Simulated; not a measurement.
**Run report: CH$_{5}$BF$_{2}$O, single-point calculation**

System: CH$_{5}$BF$_{2}$O.
Method: RHF-MP2, frozen core/def2-QZVPP.

The geometry is the product side of a reaction. The reaction was set up to form B1–C6 and O2–H5 and to break B1–O2 and H5–C6 (atoms counted from 1 in the order of the input); sticks are drawn by distance alone. The geometry comes from this level: PBE0-D4/def2-TZVP.

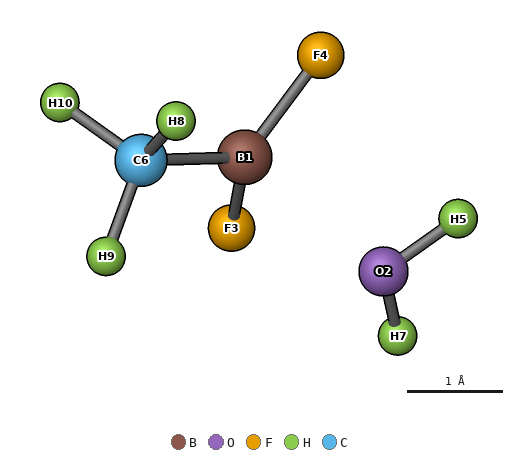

*The structure (ball-and-stick view, seen at a tilt; atoms are numbered from 1 in the order of the input).*

Bond lengths as drawn: B–C 1.56 Å, B–F 1.35 Å, C–H 1.09 to 1.10 Å and H–O 0.96 Å.

**The input**
```yaml
crystal:
  periodic: [false, false, false]
  atoms:
    - {symbol: B, position_ang: [-0.585673, -0.160390, -0.325828]}
    - {symbol: O, position_ang: [0.972574, 1.170607, -0.624171]}
    - {symbol: F, position_ang: [-0.441642, -0.776695, -1.514388]}
    - {symbol: F, position_ang: [-1.543852, 0.785428, -0.301222]}
    - {symbol: H, position_ang: [0.533409, 2.025453, -0.686461]}
    - {symbol: C, position_ang: [-0.127460, -0.861692, 0.993554]}
    - {symbol: H, position_ang: [1.281082, 0.964398, -1.512885]}
    - {symbol: H, position_ang: [-0.038824, -0.156193, 1.821146]}
    - {symbol: H, position_ang: [0.824520, -1.380433, 0.870567]}
    - {symbol: H, position_ang: [-0.874134, -1.610387, 1.279686]}
basis:
  gaussian: {orbitals: "def2-QZVPP.json"}
correlation: {method: mp2}
```

Run as:
```bash
dft run in.yaml --threads 4 --pin off --events-out ev --progress --plain --max-ram 9574MiB
```

**The program's output**
```
Functional definition: HF
  name "HF"
  cite "Fock, Z. Phys. 61, 126 (1930) doi:10.1007/BF01340294"
  parent pbe
  exchange = exact_x
  correlation = 0
2648 factors; integrals over basis functions are off by at most 9.0e-4 eV
mean field evaluation 1: about -9234.3447 eV, gradient 4.8e1 eV
mean field evaluation 2: about -9234.4278 eV, gradient 4.8e1 eV
mean field evaluation 4: about -9238.6454 eV, gradient 3.5e0 eV
mean field evaluation 8: about -9238.6901 eV, gradient 2.4e-1 eV
mean field -9238.69034913 eV, -339.5156081214 hartree, gradient 2.1e-6 eV, S^2 0.000000; 0 other end points of the search recorded, 0 dependent functions left out
5 core orbitals not correlated: weight in the atoms' cores, before any rotation towards them, 1.000 or more for the frozen orbitals, at most 0.000 for the correlated occupied ones
reference -9238.69034913 eV, -339.5156081214 hartree; 16, 16 occupied and 414, 414 virtual orbitals, 2648 factors
second order -30.58955063 eV of doubles, -0.00000000 eV of singles
Total energy: -9269.27989976 eV, -340.6397533727 hartree
```

**Summary**

| quantity | value |
| --- | --- |
| outcome | converged |
| total energy | −9269.2799 eV |
| mean-field energy | −9238.6903 eV |
| SCF solution under orbital rotations | stable |
| hardware | 4 threads of Arm Neoverse V1, 23 GiB of memory available, shared host |
| wall time | 18 s (CPU time 61 s) |
| peak memory | 2.3 GiB |
